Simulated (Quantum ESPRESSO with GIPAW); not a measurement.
# Reading a static ¹⁹F powder pattern: Rb₂KScF₆

Rb₂KScF₆ in the monoclinic space group P2₁/c. The magnetic shielding tensors come from a GIPAW calculation (PBEsol, Quantum ESPRESSO), after the atoms had been relaxed in the given cell. Shifts (zero: CFCl₃) follow from the shieldings by a line fitted to 5 measured values of other solids, which scatter about it by 5.3 ppm. The plot shows what one of the F sites, F(1), would give in a powder that doesn't spin, from the shielding tensor alone; couplings to other nuclei are left out, and 2.6 ppm of broadening is added. The tensor is scaled by the slope of the line, as the shift is.

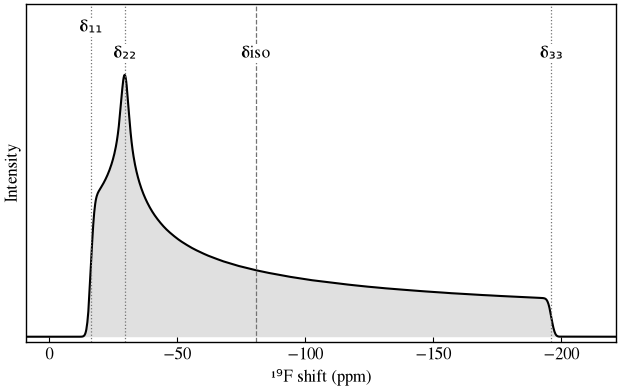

F(1) has one Sc, one K and three Rb at 2.02 to 3.13 Å. The pattern's two ends give δ₁₁ = −16.4 ppm and δ₃₃ = −196.2 ppm, its peak δ₂₂ = −29.6 ppm. The span is 179.8 ppm and the skew 0.85; the mean of the three, −80.7 ppm, is where the line stands under fast magic-angle spinning. The most shielded direction (δ₃₃) points along the short bond to Sc.

Measured cost of this study's runs, whether or not they are used above (PBEsol, KRb2ScF6, 20 atoms, k-mesh 3×3×2, cutoff 60 Ry), all on 8 MPI ranks of Arm Neoverse V1, shared host:

| program | run | wall time |
| --- | --- | --- |
| Quantum ESPRESSO | SCF | 2.1 min |
| Quantum ESPRESSO's gipaw.x | NMR shieldings | 21 min |

Each time is that of one step. Some steps read the files of earlier runs, which need not all be listed here.

[This study's Quantum ESPRESSO runs used a patched development version (8.0dev).]
